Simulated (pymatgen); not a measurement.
# MnO₂: X-ray and neutron lines compared

MnO₂, trigonal, space group R3̄m (No. 166), a = 2.856 Å and c = 27.638 Å (computed by DFT). The two patterns below are simulations from the same structure, for Cu Kα₁ radiation (1.5406 Å) and neutrons of 1.225 Å (without magnetic scattering). The axis d doesn’t depend on the wavelength, so lines of the same planes stand at the same place.

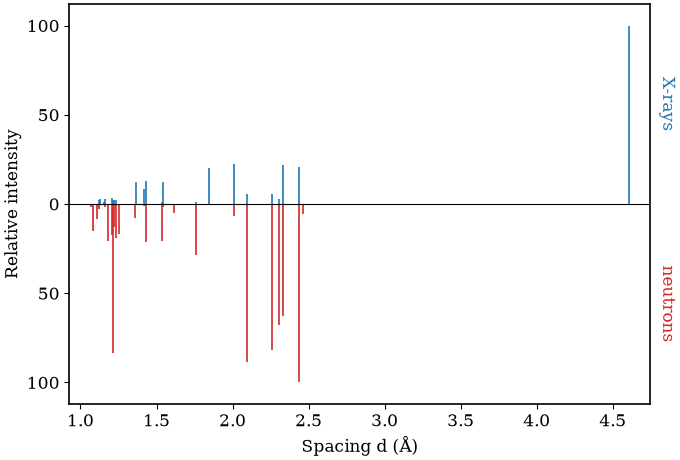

In the range that both cover, (006) (d = 4.606 Å) is the strongest line with X-rays and (012) (d = 2.434 Å) with neutrons. (107) goes from 6 % with X-rays to 88 % with neutrons. (006) goes from 100 % with X-rays to 1 % with neutrons. X-rays scatter from electrons, so Mn with 25 of them outweighs O with 8, and the atoms' scattering falls off towards small d. Neutrons scatter from nuclei, without such a fall-off, and with scattering lengths that have nothing to do with the number of electrons: −3.7 fm for Mn and 5.8 fm for O. The negative sign of Mn means a phase opposite to that of the other nuclei. The X-ray pattern was computed with B factors of 0.4 to 0.5 Å², the neutron pattern with B factors of 1.6 to 1.7 Å². Both patterns are scaled to their strongest line in the range shown; lines under about 0.5 % are missing. The run says nothing on whether this crystal structure is the stable one.

Wall times of the underlying runs (pymatgen, MnO2), all on 1 thread of Arm Neoverse V1, shared host:

| run | wall time |
| --- | --- |
| X-ray powder pattern | 1.5 s |
| neutron powder pattern | 1.5 s |
